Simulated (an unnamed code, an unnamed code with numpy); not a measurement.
## TiO2: Seebeck coefficient, 300 K against p-type doping, fitted and tested on a withheld row

System: TiO2, 4 Ti and 8 O in the cell, space group P2_1/c. Cell as run: a = 4.780, b = 4.861, c = 5.003 Å, angles 90.0, 100.1, 90.0°, 12 atoms. From the study “Carriers in TiO2”.

Method: DFT PBEsol, scalar-relativistic, plane waves, PAW; PAW set soft_1 (unnamed code). Settings shared by all rows: cutoff 600 eV. At 300 K and 1e18 cm⁻³ the electrons give a Lorenz number of 2.20e-8 V²/K², against 1.86e-8 for one parabolic band: non-parabolic or further bands raise it, and so does an edge that the interpolation resolves poorly, so the value is rough. Semilocal functionals usually give gaps that are too small, and light masses that are too light along with them.

Boltzmann transport in rigid bands with a constant relaxation time, without phonon drag. Mean of the diagonal.

Results; the value marked ? is withheld:

```
p-type doping (cm⁻³)  Seebeck coefficient, 300 K (μV/K)
            1.000e17                              899.3
            1.000e18                              700.9
            3.000e18                              606.3
            1.000e19                              502.7
            3.000e19                                  ?
            1.000e20                              306.3
            3.000e20                              215.7
            1.000e21                              123.7
```

Q: What Seebeck coefficient, 300 K should the row at p-type doping = 3.000e19 cm⁻³ hold? Fit a suitable law to the other rows.

**Law.** For a non-degenerate semiconductor the Seebeck coefficient moves by (k/e) ln 10 = 198 μV/K for each decade of carriers, a straight line in log10 n. Only rows with |S| over 200 μV/K (a picked bound, near the onset of degeneracy) and past any maximum of |S| are used. In symbols, S = c0 + c1 log10 n, with Seebeck coefficient, 300 K in μV/K.

**Fit.** Least squares on 6 rows: the means are 18.8257 for log10 n and 538.533 for the value; the sums about the means are Sxx = 8.27271 and Sxy = -1628.4. So c1 = Sxy/Sxx = -196.84 and c0 = 538.533 − c1 × 18.8257 = 4244.18.

```
p-type doping (cm⁻³)  log10 n  computed     fit  computed − fit
            1.000e17       17     899.3  897.90            1.40
            1.000e18       18     700.9  701.06           -0.16
            3.000e18   18.477     606.3  607.17           -0.87
            1.000e19       19     502.7  504.22           -1.52
            1.000e20       20     306.3  307.38           -1.08
            3.000e20   20.477     215.7  213.49            2.21
```

The slope is -197 μV/K a decade, 99 % of the non-degenerate 198.

**Prediction.** At p-type doping = 3.000e19 cm⁻³, log10 n = 19.477, so the law predicts 410.33 μV/K. The computed value is 408.5 μV/K, 1.83 below the prediction (0.4 % of it). The row lies between fitted rows, so this is an interpolation. The miss is 1.3 times the rms residual of the fit, 1.36.

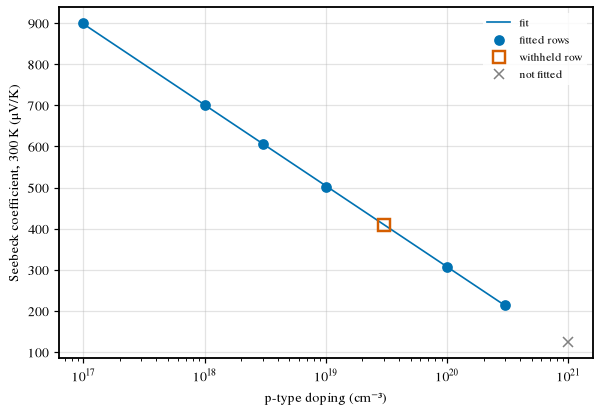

The rows, the fitted law and the withheld row.

Wall times in the study that this comes from, which may hold more runs than are used here (unnamed code, PBEsol, TiO2, 12 atoms, cutoff 600 eV), all on 4 threads of Intel Xeon 6975P-C (Granite Rapids), shared host:

| run | k-mesh | dense mesh | runs | wall time |
| --- | --- | --- | --- | --- |
| SCF | 4×4×4 | – | 1 | 3.1 s |
| cell relaxation | 6×6×6 | – | 2 | 31 to 52 s each |
| SCF, dense-mesh levels and bands, from a saved state | 6×6×6 | 8×6×6 | 1 | 16 s |
| SCF and states at listed k-points, from a saved state | 6×6×6 | – | 3 | 8.4 to 19 s each |

Each time is that of one step. Some steps read the files of earlier runs, which need not all be listed here.

[Launcher and loader lines and one remark on files are left out of these logs.]

[Logs are printed without paths, hosts, clocks, repeated set-up lines and the standing remarks that a program may print on its own settings, such as how far it seeks lower states.]

[Hosts, paths, dates, database ids (printed as entryN), source tags and the programs' standing remarks are cut or masked in the printed files.]
